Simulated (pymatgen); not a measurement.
# Two forms of CaGa₂ told apart by their powder lines

CaGa₂ is shown here in two structures: hexagonal P6/mmm with a = 4.239 Å and c = 4.416 Å, and hexagonal P6₃/mmc with a = 4.443 Å and c = 7.388 Å; both cells were computed by DFT. Both X-ray powder patterns were calculated from the crystal structure from 0° to 75° for Cu Kα radiation (1.5418 Å) (kinematic theory, neutral, spherical atoms, B factors of 0.9 to 1.2 Å²). Lines under 2 % of the strongest are left out.

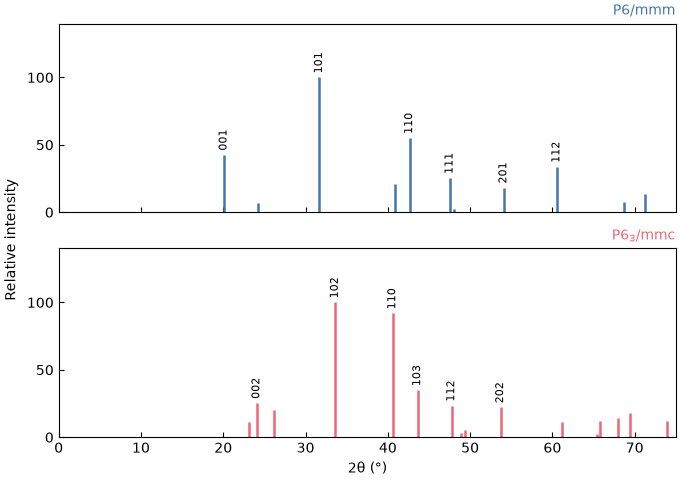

A line at 31.70° (100 %) points to P6/mmm: P6₃/mmc has none within 0.6° of it. A line at 33.63° (100 %) points to P6₃/mmc: P6/mmm has none within 0.6° of it. The P6/mmm form takes 22.9 Å³ an atom, the P6₃/mmc form 21.1 Å³. The simulation doesn't tell which of the two is stable.

Measured cost of the runs behind these results (pymatgen, X-ray powder pattern, CaGa2): 2 runs, 1.5 s each, on 1 thread of Arm Neoverse V1, shared host.
